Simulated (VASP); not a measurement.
# Neighbours in ErAl₂Ge₂, shell by shell

ErAl₂Ge₂, trigonal, space group P3̄m1 (No. 164), with a = 4.239 Å and c = 6.462 Å. Cell and atoms were relaxed with PBEsol+U in VASP.

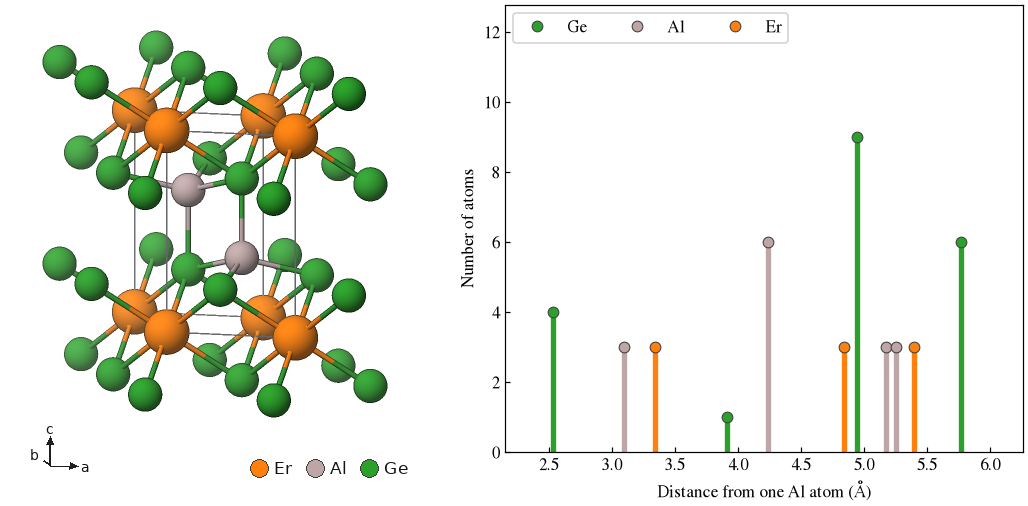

Counting outward from one Al, the atoms come in shells: 4 Ge at 2.54 Å, 3 Al at 3.10 Å, 3 Er at 3.35 Å and 1 Ge at 3.92 Å. A pair distribution function has its peaks at these distances, each broadened by the atoms' motion. The nearest other Al atoms lie 3.10 Å away, 1.22 times as far as the first shell.

| distance (Å) | element | atoms |
| --- | --- | --- |
| 2.535 | Ge | 4 |
| 3.098 | Al | 3 |
| 3.346 | Er | 3 |
| 3.916 | Ge | 1 |
| 4.239 | Al | 6 |
| 4.844 | Er | 3 |
| 4.943 | Ge | 9 |
| 5.178 | Al | 3 |
| 5.251 | Al | 3 |
| 5.401 | Er | 3 |
| 5.771 | Ge | 6 |

Measured cost: 8.8 min on 4 MPI ranks of Intel Xeon 6975P-C (Granite Rapids), shared host (VASP, cell relaxation, PBEsol+U, spin-polarised, ErAl2Ge2, 5 atoms, k-mesh 5×5×3, cutoff 460 eV).
